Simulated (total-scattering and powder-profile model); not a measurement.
# The size of a MoPO₅ particle from small-angle scattering

A sphere 2.4 nm across, with 537 atoms, was cut from crystalline MoPO₅, and its scattering of X-rays was summed over all pairs of atoms. It lies in vacuum.

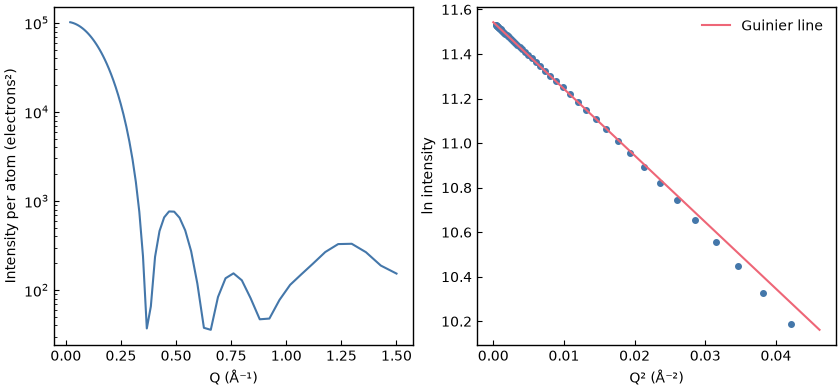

At small Q the intensity follows exp(−Q²R_g²/3). The slope of ln I against Q² is −29.9 Å², so R_g = √(3 × 29.9) = 9.5 Å; the atoms' positions give 9.3 Å. For a smooth sphere R_g = √(3/5) R, 9.3 Å for the radius of 12 Å. The first minimum, at 0.37 Å⁻¹, tells the size too: a sphere has it where QR = 4.49, so R = 12.1 Å. Whether MoPO₅ takes this structure at room conditions isn't tested here.

Values given without a source come from calculations.
